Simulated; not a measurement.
# ZrTiO4 (P2_12_12): G0W0 under other settings

Aim: change settings of a G0W0 run on ZrTiO4 (P2_12_12) and see what moves.

Program: an electronic-structure code. Level of theory: G0W0 on LDA, plane waves, PAW; PAW set soft_1. Results are calculated unless marked as measured.

In doubt: masses and optical values from hybrid runs of this build are listed as unsure (step 3), which bears on the screening that GW takes from such a start.

**1. Set-up**

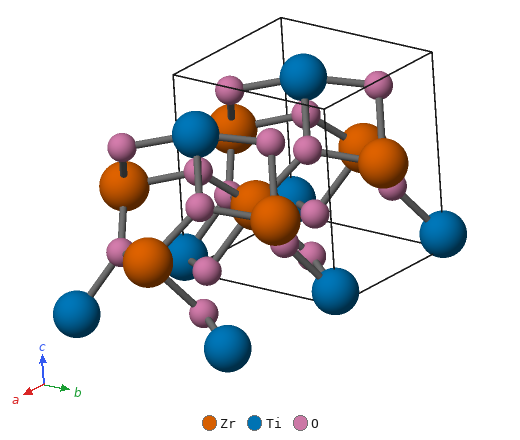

Start, viewed slightly off an axis; zirconium orange, titanium blue, oxygen pink. 2×1×1 cells are drawn. Some periodic images of atoms are drawn too.

Coordinates:

```cif
data_structure
_symmetry_space_group_name_H-M 'P2_12_12'
_symmetry_Int_Tables_number 18
_cell_length_a 4.7427
_cell_length_b 5.1038
_cell_length_c 5.6507
_cell_angle_alpha 90.000
_cell_angle_beta 90.000
_cell_angle_gamma 90.000
_cell_volume 136.78
loop_
_atom_site_label
_atom_site_type_symbol
_atom_site_symmetry_multiplicity
_atom_site_Wyckoff_symbol
_atom_site_fract_x
_atom_site_fract_y
_atom_site_fract_z
_atom_site_occupancy
Zr1 Zr 2 b 0.00000 0.50000 0.42203 1
Ti1 Ti 2 a 0.00000 0.00000 0.07107 1
O1 O 4 c 0.73671 0.17689 0.87517 1
O2 O 4 c 0.28320 0.33981 0.64871 1
```

The cell and positions are those that the Materials Project relaxed with its own functionals (PBE, PBE+U or r2SCAN), kept fixed.

**2. The base run: 2×2×2 mesh, 348 empty bands, screening to 108 eV, PAW set soft_1 files**

Now the one-shot GW correction: screening in the RPA, then the self-energy of the levels asked for. This step takes PAW set soft_1 files.

Contents of input.yaml:

```yaml
crystal:
  lattice:
    - [4.74274337, 0.0, 0.0]
    - [0.0, 5.10380047, 0.0]
    - [0.0, 0.0, 5.65073233]
  atoms:
    - { symbol: Zr, position: [0.0, 0.5, 0.42203222] }
    - { symbol: Zr, position: [0.5, 0.0, 0.57796778] }
    - { symbol: Ti, position: [0.0, 0.0, 0.07107427] }
    - { symbol: Ti, position: [0.5, 0.5, 0.92892573] }
    - { symbol: O, position: [0.73671485, 0.17688986, 0.87517424] }
    - { symbol: O, position: [0.76328515, 0.67688986, 0.12482576] }
    - { symbol: O, position: [0.23671485, 0.32311014, 0.12482576] }
    - { symbol: O, position: [0.26328515, 0.82311014, 0.87517424] }
    - { symbol: O, position: [0.28320287, 0.33981253, 0.64871139] }
    - { symbol: O, position: [0.21679713, 0.83981253, 0.35128861] }
    - { symbol: O, position: [0.78320287, 0.16018747, 0.35128861] }
    - { symbol: O, position: [0.71679713, 0.66018747, 0.64871139] }
kpoints:
  mp_grid: { grid: [2, 2, 2] }
hamiltonian:
  xc: lda
  pseudopotentials: { kind: paw, paw: { folder: soft_1 }, xc_functional: pbe }
scf:
  occupations: { method: fixed }
gw:
  n_empty_bands: 348
  ecut_chi: 108
  qp_bands: [v4, c4]
  qp_kpoints: band_edges
  screening: { model: contour_deformation }
```

Run with:

```sh
$ dft run input.yaml --threads 3 --pin off --max-ram 92160MiB --backend cuda --events-out ev --progress --plain --runs-dir out --devices 1 --max-vram 13GiB
```

Numbers of over 12 decimals in the logs are rounded to 6 here.

Output:

```text
GPUs: using 1 of 1 available (devices: 1).
Engine: dft, x86_64-unknown-linux-gnu
Pseudopotentials: kind: paw
Pseudopotential: Zr, paw, valence charge 12, recommended cutoff 420 eV (normal), soft_1/Zr.paw
Pseudopotential: Ti, paw, valence charge 12, recommended cutoff 420 eV (normal), soft_1/Ti.paw
Pseudopotential: O, paw, valence charge 6, recommended cutoff 420 eV (normal), soft_1/O.paw
Functional definition: SPW92
  exchange = slater_x
  correlation = pw_c
device memory: the entry about to start is reckoned to put 2.4 GiB on a device that reports 21.7 GiB free (of which the cap on the GPU budget leaves the run 13.0 GiB)
GPU FFT provider: cuFFT
GPU libraries: cuBLAS 13.8.2, cuFFT 12.4.0, cuSOLVER 12.3.4
Crystal: 12 atoms, lattice volume = 136.782 Å³
Basis set: ecut = 420 eV, 2673 PW (Γ)
Bands: 60, of which v1, the nominal top of the filled ones, is band 48 counted from 1 (47 counted from 0)
Symmetry: 4 space group operations
Space group: P21212 (ITA 18), of the structure as read, at distance tolerance 5.2e-5 Å
k-points: 8
Non-local potential: Zr, projectors of the file, l = 0: 3, l = 1: 2, l = 2: 2, l = 3: 1
Non-local potential: Ti, projectors of the file, l = 0: 3, l = 1: 2, l = 2: 3, l = 3: 1
Non-local potential: O, projectors of the file, l = 0: 2, l = 1: 2, l = 2: 1
PAW form: soft (Blöchl's): semilocal exchange-correlation on the pseudo side does not see the compensation charge
PAW frozen core: Zr, regenerated for the run's functional, and the local potential with it (the file was generated under x = pbe(κ = 0.804, μ = 0.219515), c = pbe(β = 0.066725))
PAW frozen core: Ti, regenerated for the run's functional, and the local potential with it (the file was generated under x = pbe(κ = 0.804, μ = 0.219515), c = pbe(β = 0.066725))
PAW frozen core: O, regenerated for the run's functional, and the local potential with it (the file was generated under x = pbe(κ = 0.804, μ = 0.219515), c = pbe(β = 0.066725))
PAW one-centre angular grid: Zr, 590 points (default); XC on 64 Gauss nodes
PAW one-centre angular grid: Ti, 590 points (default); XC on 64 Gauss nodes
PAW one-centre angular grid: O, 110 points (default); XC on 64 Gauss nodes
Initial density: superposition of atomic densities (chi_scale 0.1, normalization cell, long waves kept (reshape's long-wave potential 0.06 eV rms))
Initial wavefunctions: pseudopotential atomic-orbital guess
GPU buffer pool allocated for 46080 grid points (all kernels)
GPU transforms: local potential and band sums: pruned to the plane-wave sphere, on 32×36×40
Functional: x = slater, c = lda
SCF iter   1: F=—  HF=-17517.770830 eV  |F-HF|=—  |Δ(HF+E_count)|=         —  Δρ=5.67e-2  dr2=4.55e0  ethr=3.10e-3  ⟨swp⟩=3.4  Hψ=1424  notcnv=0  defer=38
[...]
NSCF: frozen V_eff on 8 k-points
[...]
device memory: the entry about to start is reckoned to put 4.6 GiB on a device that reports 22.8 GiB free (of which the cap on the GPU budget leaves the run 13.0 GiB)
NSCF: frozen V_eff on 8 k-points
G₀W₀ screening: q 1/8
[... further progress lines ...]
SCF converged after 10 iterations
Free energy (F): -17516.866995 eV
Harris-Foulkes:  -17516.866995 eV  (|F-HF|=1.27e-9)
Internal energy: -17516.866995 eV  (E = F + TS)
E sigma→0 (E₀):  -17516.866995 eV
Fermi energy:    8.631895 eV
--- Per-component energies (eV) ---
  E_band       = -636.977451
  E_kinetic    = 2527.571745
  E_local      = -5804.372300  (includes V_loc(G=0)·N_el)
  E_nonlocal   = 707.974579
  E_hartree    = 2100.580963
  E_xc         = -1102.569337
  E_vxc        = -1381.682450  (∫ρ·V_xc dr)
  E_paw        = -8911.436146  (= ΣΔE_a)
  E_vpaw       = -887.637304  (= ΣTr[D̂ρ^β])
  E_aug_tail   = 0.006144  (compensation charges beyond the density's cutoff)
  E_ewald      = -7036.790716
  E_core_change = 2.168073  (= ΣΔE_core)
  E_smearing   = -0.000000  (= −TS)
  E_closure    = -0.000000  (closes the sum)
  Σ components = -17516.866995   (vs F -17516.866995, Δ=0.00e0)
--- Band table (eV; the first three rows and the last of 8) ---
  k-point 0: bands = [... 44 lower, 8.1738, 8.3120, 8.5797, 8.6319, 11.2934, 11.6139, 11.6778, 12.1843, ... 8 higher]
  k-point 1: bands = [... 44 lower, 7.7204, 7.7817, 8.4861, 8.5785, 11.3696, 11.8181, 11.9626, 12.1276, ... 8 higher]
  k-point 2: bands = [... 44 lower, 8.2187, 8.2187, 8.4812, 8.4812, 11.3928, 11.3928, 12.2346, 12.2346, ... 8 higher]
  k-point 7: bands = [... 44 lower, 7.8894, 7.8894, 7.9188, 7.9188, 11.7864, 11.7864, 11.8253, 11.8253, ... 8 higher]
--- G₀W₀: contour deformation, 6 samples at zero and on the imaginary axis and 1 off it, 8 q-points, 348 empty bands' worth ---
  eigenvalues of the whole cell's RPA ε∞ on this k-mesh (on a slab, of 1 + 4πα/V) = 5.8375, 6.4840, 6.6876; static W/v taken at q = 0 is 0.156845
  gw.qp_kpoints: band_edges: 8 of 8 stored k-points solved, in 1 pass; an edge of the gap read off the rows below is read off those points alone
    ik  band        ε_KS         Σx   Σc(E_QP)       V_xc       Z   E_QP_lin       E_QP  E_QP is
     0    45      8.1738   -25.8516     4.5014   -21.2349  0.7288     8.0582     8.0585  root
     0    46      8.3120   -25.6281     4.7606   -20.6759  0.7255     8.1197     8.1204  root
     0    47      8.5797   -25.8278     4.8630   -20.7612  0.7285     8.3755     8.3762  root
     0    48      8.6319   -25.7071     4.6754   -20.9337  0.7197     8.5336     8.5339  root
     0    49     11.2934   -13.2612    -7.3241   -22.2356  0.7175    13.0148    12.9438  root
     0    50     11.6139   -13.7267    -7.1254   -22.4512  0.7122    13.2857    13.2130  root
     0    51     11.6778   -13.5824    -6.7583   -21.9230  0.7224    13.3237    13.2600  root
     0    52     12.1843   -14.4348    -7.2181   -23.2319  0.6984    13.8501    13.7634  root
[...]
7    49     11.7864   -13.7080    -7.2319   -22.5345  0.7092    13.4580    13.3809  root
     7    50     11.7864   -13.7080    -7.2319   -22.5345  0.7092    13.4580    13.3809  root
     7    51     11.8253   -13.6414    -6.9940   -22.2203  0.7149    13.4810    13.4102  root
     7    52     11.8253   -13.6414    -6.9940   -22.2203  0.7149    13.4810    13.4102  root
```

Run time: 15 s. Hardware: 1 × NVIDIA H100 80GB HBM3 (shared by 6 runs) with 3 threads of AMD EPYC 7R13 (Zen 3), shared host; peak memory 1.4 GiB; 13 s of CPU time.

Reading the cycles: dr2 is the Hartree energy of the density residual (eV), the measure of convergence; HF is the Harris–Foulkes estimate of the energy, which meets the free energy F at convergence.

Numbers from this step:

| Item | Value |
| --- | --- |
| bands summed | 396 |
| RPA ε∞ on this mesh (eigenvalues) | 5.838, 6.484, 6.688 |
| plane waves in the screening matrix | 353 |
| q-points in the mesh | 8 |
| G0W0 gap on the mesh | 4.410 eV |
| k of the valence top | 0, 0, 0 |
| k of the conduction bottom | 0, 0, 0 |
| starting gap on the mesh | 2.662 eV |
| Z at the valence top | 0.7197 |
| Z at the conduction bottom | 0.7175 |
| least direct G0W0 gap on the computed points | 4.410 eV |

The gap on the mesh goes from 2.66 eV to 4.41 eV, a correction of +1.75 eV. Between the two edge states, bare exchange in place of the xc potential would open the gap by 13.75 eV, and correlation takes back 12.00 eV.

**3. Variant: starting point**

This step: G0W0 on Hartree-Fock, plane waves, PAW; PAW set soft_1.

Edit input.yaml of step 2 so:

```diff
@@ -21,4 +21,4 @@
 hamiltonian:
-  xc: lda
-  pseudopotentials: { kind: paw, paw: { folder: soft_1 }, xc_functional: pbe }
+  xc: hf
+  pseudopotentials: { kind: paw, paw: { folder: soft_1 } }
 scf:
@@ -26,4 +26,4 @@
 gw:
-  n_empty_bands: 348
-  ecut_chi: 108
+  n_empty_bands: 310
+  ecut_chi: 100
   qp_bands: [v4, c4]
```

Output:

```text
GPUs: using 1 of 1 available (devices: 1).
[...]
davidson cushion auto → on  (no smearing: the cushion is to keep the highest requested band from converging to the state above it; pin scf.eigensolver.cushion to override)
[...]
GPU FFT provider: cuFFT
GPU libraries: cuBLAS 13.8.2, cuFFT 12.4.0, cuSOLVER 12.3.4
Crystal: 12 atoms, lattice volume = 136.782 Å³
Basis set: ecut = 420 eV, 2673 PW (Γ)
Bands: 60, of which v1, the nominal top of the filled ones, is band 48 counted from 1 (47 counted from 0)
[... 1 set-up line as in the run before ...]
[...]
k-points: 8
[...]
GPU buffer pool allocated for 46080 grid points (all kernels)
[...]
SCF iter   1: F=—  HF=-17702.715252 eV  |F-HF|=—  |Δ(HF+E_count)|=         —  Δρ=7.57e-2  dr2=8.35e0  ethr=1.00e-1  ⟨swp⟩=3.0  Hψ=1405  notcnv=0
[...]
SCF iter   8: F=-17701.718338 eV  HF=-17701.718413 eV  |F-HF|=7.47e-5  |Δ(HF+E_count)|=   2.91e-4  Δρ=2.91e-4  dr2=1.03e-4  ethr=1.01e-7  ⟨swp⟩=3.1  Hψ=2307  notcnv=0
SCF 1 stopped early in 8 iterations: F = -17701.718338 eV  dr2 = 1.03e-4
[...]
GPU FFT provider: cuFFT
GPU libraries: cuBLAS 13.8.2, cuFFT 12.4.0, cuSOLVER 12.3.4
[...]
GPU buffer pool allocated for 46080 grid points (all kernels)
[...]
Frozen-core exchange: fock
[...]
Internal energy: -17722.464103 eV  (E = F + TS)
E sigma→0 (E₀):  -17722.464103 eV
Fermi energy:    4.275454 eV
[...]
--- Band table (eV; the first three rows and the last of 8) ---
  k-point 0: bands = [... 44 lower, 3.8531, 3.8821, 4.1056, 4.2755, 17.9430, 18.0880, 18.1811, 18.7437, ... 2 higher]
  k-point 1: bands = [... 44 lower, 3.0771, 3.2628, 4.0578, 4.1576, 18.0225, 18.3631, 18.3863, 18.6950, ... 2 higher]
  k-point 2: bands = [... 44 lower, 3.8533, 3.8533, 3.9994, 3.9994, 17.8639, 17.8639, 18.8825, 18.8825, ... 2 higher]
  k-point 7: bands = [... 44 lower, 3.3291, 3.3291, 3.3711, 3.3711, 18.3538, 18.3538, 18.3555, 18.3555, ... 2 higher]
  guard bands above this table: 6 of the run's 60 bands. The solve was not asked for them (output.publish_guard_bands: true or output.eigenvalues: true publishes all)
[...]
0    45      3.8531   -26.5562     3.1670   -26.4889  0.8793     6.9276     6.9528  root
     0    46      3.8821   -26.0543     3.1984   -25.9926  0.8777     6.9919     7.0187  root
     0    47      4.1056   -26.2779     3.2930   -26.2188  0.8780     7.3111     7.3396  root
     0    48      4.2755   -26.3793     3.2655   -26.3111  0.8771     7.4447     7.4727  root
     0    49     17.9430   -11.1541    -4.3132   -11.1961  0.8782    13.7270    13.6718  root
     0    50     18.0880   -11.1893    -4.0935   -11.2279  0.8822    14.0804    14.0331  root
     0    51     18.1811   -11.3989    -4.2064   -11.4342  0.8790    14.0621    14.0098  root
     0    52     18.7437   -10.7567    -3.9114   -10.7977  0.8891    14.9134    14.8733  root
[...]
7    49     18.3538   -11.2817    -4.1555   -11.3202  0.8797    14.2871    14.2368  root
     7    50     18.3538   -11.2817    -4.1555   -11.3202  0.8797    14.2871    14.2368  root
     7    51     18.3555   -11.4899    -4.0956   -11.5268  0.8811    14.3448    14.2968  root
     7    52     18.3555   -11.4899    -4.0956   -11.5268  0.8811    14.3448    14.2968  root
[key lines of the parts left out:]
Free energy (F): -17722.464103 eV
```

The job ended after 2 min (1 × NVIDIA H100 80GB HBM3 (shared by 6 runs) with 3 threads; peak memory 1.6 GiB; 2.3 min of CPU time).

The G0W0 gap on the mesh is 6.199 eV.

Against the base:

| setting | base | variant |
| --- | --- | --- |
| start | LDA | Hartree-Fock |
| empty bands | 348 | 310 |
| screening cutoff (eV) | 108 | 100 |

| quantity | variant | base |
| --- | --- | --- |
| starting gap on the mesh | 13.588 | 2.662 |
| G0W0 gap on the mesh | 6.199 | 4.410 |
| least direct G0W0 gap on the computed points | 6.199 | 4.410 |
| Z at the valence top | 0.877 | 0.720 |
| Z at the conduction bottom | 0.878 | 0.717 |

**4. Variant: norm-conserving files, smooth pair densities**

This step: G0W0 on LDA, plane waves, norm-conserving pseudopotentials.

Edit input.yaml of step 3 so:

```diff
@@ -21,4 +21,4 @@
 hamiltonian:
-  xc: hf
-  pseudopotentials: { kind: paw, paw: { folder: soft_1 } }
+  xc: lda
+  pseudopotentials: { kind: nc }
 scf:
@@ -26,4 +26,4 @@
 gw:
-  n_empty_bands: 310
-  ecut_chi: 100
+  n_empty_bands: 222
+  ecut_chi: 80
   qp_bands: [v4, c4]
@@ -31 +31,2 @@
   screening: { model: contour_deformation }
+  pair_densities: pseudo
```

Output:

```text
GPUs: using 1 of 1 available (devices: 1).
[...]
GPU FFT provider: cuFFT
GPU libraries: cuBLAS 13.8.2, cuFFT 12.4.0, cuSOLVER 12.3.4
Crystal: 12 atoms, lattice volume = 136.782 Å³
Basis set: ecut = 1142.878222 eV, 12005 PW (Γ)
Bands: 60, of which v1, the nominal top of the filled ones, is band 48 counted from 1 (47 counted from 0)
[... 1 set-up line as in the run before ...]
[...]
k-points: 8
[...]
GPU buffer pool allocated for 207360 grid points (all kernels)
[...]
SCF iter   1: F=—  HF=-9605.451641 eV  |F-HF|=—  |Δ(HF+E_count)|=         —  Δρ=6.29e-2  dr2=5.43e0  ethr=3.10e-3  ⟨swp⟩=5.0  Hψ=1575  notcnv=0  defer=73
[...]
SCF iter  10: F=-9603.773970 eV  HF=-9603.773970 eV  |F-HF|=3.82e-11  |Δ(HF+E_count)|=   3.34e-8  Δρ=1.61e-6  dr2=2.03e-9  ethr=1.04e-10  ⟨swp⟩=13.1  Hψ=1724  notcnv=0
SCF 1 converged in 10 iterations: F = -9603.773970 eV  dr2 = 2.03e-9
[...]
G₀W₀ screening: q 1/8
[... further progress lines ...]
SCF converged after 10 iterations
Free energy (F): -9603.773970 eV
[...]
Internal energy: -9603.773970 eV  (E = F + TS)
E sigma→0 (E₀):  -9603.773970 eV
Fermi energy:    8.732258 eV
[...]
--- Band table (eV; the first three rows and the last of 8) ---
  k-point 0: bands = [... 44 lower, 8.2696, 8.4147, 8.6832, 8.7323, 11.4247, 11.7389, 11.8040, 12.3129, ... 8 higher]
  k-point 1: bands = [... 44 lower, 7.8192, 7.8851, 8.5878, 8.6799, 11.5010, 11.9443, 12.0895, 12.2576, ... 8 higher]
  k-point 2: bands = [... 44 lower, 8.3208, 8.3208, 8.5831, 8.5831, 11.5183, 11.5183, 12.3642, 12.3642, ... 8 higher]
  k-point 7: bands = [... 44 lower, 7.9918, 7.9918, 8.0214, 8.0214, 11.9135, 11.9135, 11.9535, 11.9535, ... 8 higher]
[...]
0    45      8.2696   -24.9600     4.7632   -19.9724  0.7335     8.0443     8.0452  root
     0    46      8.4147   -24.6529     4.9766   -19.3796  0.7295     8.1163     8.1180  root
     0    47      8.6832   -24.9871     5.0818   -19.6003  0.7329     8.3765     8.3782  root
     0    48      8.7323   -24.8296     4.9128   -19.7084  0.7244     8.5231     8.5239  root
     0    49     11.4247   -11.9023    -6.7415   -20.1873  0.7232    13.0275    12.9682  root
     0    50     11.7389   -12.2989    -6.5605   -20.3461  0.7181    13.2849    13.2256  root
     0    51     11.8040   -12.1688    -6.2318   -19.8686  0.7281    13.3239    13.2719  root
     0    52     12.3129   -12.9649    -6.6302   -21.0599  0.7048    13.8467    13.7777  root
[...]
7    49     11.9135   -12.2594    -6.6574   -20.3973  0.7153    13.4562    13.3939  root
     7    50     11.9135   -12.2594    -6.6574   -20.3973  0.7153    13.4562    13.3939  root
     7    51     11.9535   -12.2390    -6.4417   -20.1568  0.7207    13.4876    13.4296  root
     7    52     11.9535   -12.2390    -6.4417   -20.1568  0.7207    13.4876    13.4296  root
```

Run time: 22 s. Hardware: 1 × NVIDIA H100 80GB HBM3 (shared by 6 runs) with 3 threads; peak memory 1.6 GiB; 34 s of CPU time.

The G0W0 gap on the mesh is 4.444 eV.

Against the base:

| setting | base | variant |
| --- | --- | --- |
| files | PAW set soft_1 | norm-conserving |
| empty bands | 348 | 222 |
| screening cutoff (eV) | 108 | 80 |
| pair densities | - | pseudo |

| quantity | variant | base |
| --- | --- | --- |
| starting gap on the mesh | 2.692 | 2.662 |
| G0W0 gap on the mesh | 4.444 | 4.410 |
| least direct G0W0 gap on the computed points | 4.444 | 4.410 |
| Z at the valence top | 0.724 | 0.720 |
| Z at the conduction bottom | 0.723 | 0.717 |

**5. Summary of results**

```yaml
base: 4.41 eV, 15 s
starting_point: 6.20 eV, 2 min
norm_conserving_files_smooth_pair_densities: 4.44 eV, 22 s
```

What this shows: Starting point: the gap moves by +1.79 eV and the time by a factor of 7.8. The variant differs from the base in start, empty bands and screening cutoff together, so the change can't be laid to one of them. Norm-conserving files, smooth pair densities: the gap moves by +0.03 eV (the plane-wave cutoff goes from 420 to 1142.88 eV). The variant differs from the base in files, empty bands, screening cutoff and pair densities together, so the change can't be laid to one of them. All runs here use a coarse mesh and modest cutoffs; they test settings and are not final values. The 2×2×2 mesh is coarse for this cell (its supercell is 9 Å along the shortest edge). The RPA ε∞ on it, from the LDA start, is 5.84, 6.48 and 6.69; such meshes misread the long-range screening, most where the gap is narrow. The many-body steps are scalar-relativistic: spin-orbit coupling is not in them.

[Paths, hosts, dates, memory and timing lines, banners, echoed tables and standing remarks are left out of the program output.]

[Logs are printed without paths, hosts, clocks, repeated set-up lines and the standing remarks that a program may print on its own settings, such as how far it seeks lower states.]

[Runs of the session that timed out or met a known fault of the program may be left out.]

[Cells called generated may have been cut or substituted from an entry of the Crystallography Open Database or the Materials Project.]

[Hosts, paths, dates, database ids (printed as entryN), source tags and the programs' standing remarks are cut or masked in the printed files.]
